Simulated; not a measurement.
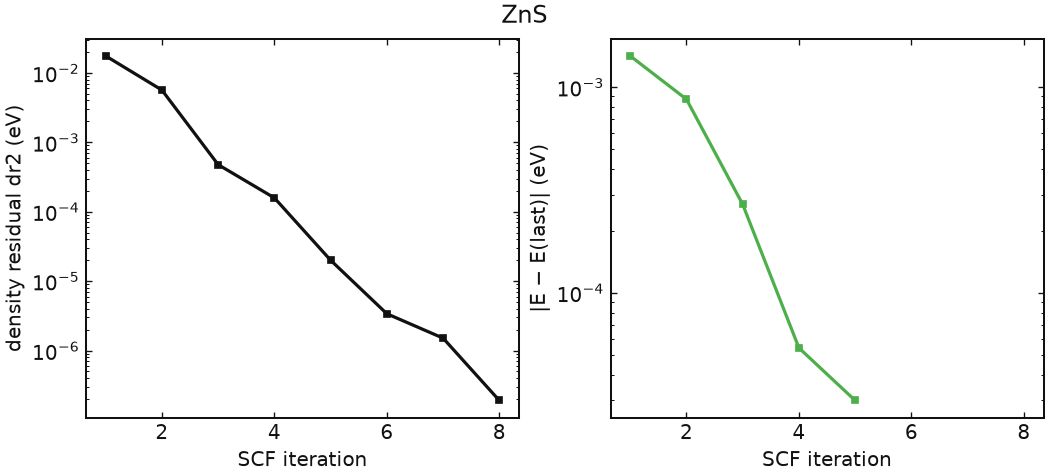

The plot shows the SCF iterations of a calculation: density residual dr2, distance of the Harris–Foulkes energy from its last value. Energy differences below 3 × 10⁻⁶ eV aren't drawn. The starting density is a sum of atomic densities corrected by a trained network.

ZnS (12 atoms in the cell), run with an electronic-structure code.

```
crystal:
  lattice:
    - [-3.8462043731, 0.0, 0.0]
    - [-1.9231021865, -3.3309106952, 0.0]
    - [-5.2883387027, -3.0532237737, 18.8985751533]
  atoms:
    - { symbol: Zn, position: [-0.449502433, -0.449502433, 0.7706488596] }
    - { symbol: Zn, position: [0.342147567, 0.342147567, 0.2706488596] }
    - { symbol: Zn, position: [0.0365127657, 0.0365127657, 0.6040807676] }
    - { symbol: Zn, position: [0.8281627657, 0.8281627657, 0.1040807676] }
    - { symbol: Zn, position: [-0.2691087022, -0.2691087022, 0.9374981296] }
    - { symbol: Zn, position: [0.5225412978, 0.5225412978, 0.4374981296] }
    - { symbol: S, position: [0.2275740816, 0.2275740816, 0.3956426616] }
    - { symbol: S, position: [0.4359240816, 0.4359240816, 0.8956426616] }
    - { symbol: S, position: [0.1996290724, 0.1996290724, 0.0624796476] }
    - { symbol: S, position: [0.4079790724, 0.4079790724, 0.5624796476] }
    - { symbol: S, position: [-0.0778447283, -0.0778447283, 0.7288389341] }
    - { symbol: S, position: [0.7138052717, 0.7138052717, 0.2288389341] }
basis:
  ecutwfc: 420
  precision: f64
kpoints:
  mp_grid: { grid: [8, 8, 2] }
hamiltonian:
  xc: pbe
scf:
  occupations: { method: gaussian, width: 0.05 }
  eigensolver: { kind: davidson }
output:
  forces: true
  eigenvalues: true
  stress: true
```

Launched with:
```bash
dft run input.yaml --threads 2 --pin off --max-ram 5120MiB --backend cpu --events-out ev --progress --plain --runs-dir out
```

Question: How did this run end?

Answer: It was still iterating, at step 8, when the time limit ended it. The residual is still falling at the last step (down to 1.9 × 10⁻⁷).

Question: What is the residual at the start and at the end?

Answer: It starts near 0.02 and ends near 2 × 10⁻⁷ eV.

Cost: the run behind this (12 atoms in its input) was stopped at its time limit after 56 s of wall time on 2 threads of Intel Xeon Platinum 8259CL (Skylake/Cascade Lake), with a peak memory of 0.72 GiB. The host was shared, so the time is rough. The program was a development build.
